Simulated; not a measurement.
# Neighbours in CaO, shell by shell

CaO, cubic, space group Fm3̄m (No. 225), with a = 4.831 Å. This is the relaxed structure, by PBE.

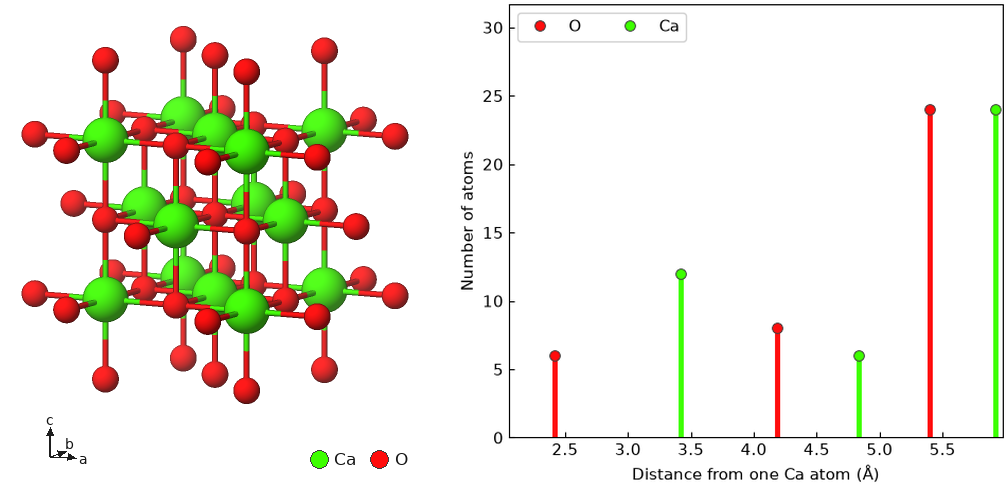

Counting outward from one Ca, the atoms come in shells: 6 O at 2.42 Å, 12 Ca at 3.42 Å, 8 O at 4.18 Å and 6 Ca at 4.83 Å. A pair distribution function has its peaks at these distances, each broadened by the atoms' motion. The nearest other Ca atoms lie 3.42 Å away, 1.41 times as far as the first shell.

| distance (Å) | element | atoms |
| --- | --- | --- |
| 2.415 | O | 6 |
| 3.416 | Ca | 12 |
| 4.184 | O | 8 |
| 4.831 | Ca | 6 |
| 5.401 | O | 24 |
| 5.916 | Ca | 24 |

Cost of the run (cell relaxation, PBE, CaO, 2 atoms, k-mesh 10×10×10, cutoff 420 eV): 2 s of wall time on 2 threads of Intel Xeon Platinum 8488C (Sapphire Rapids), shared host.
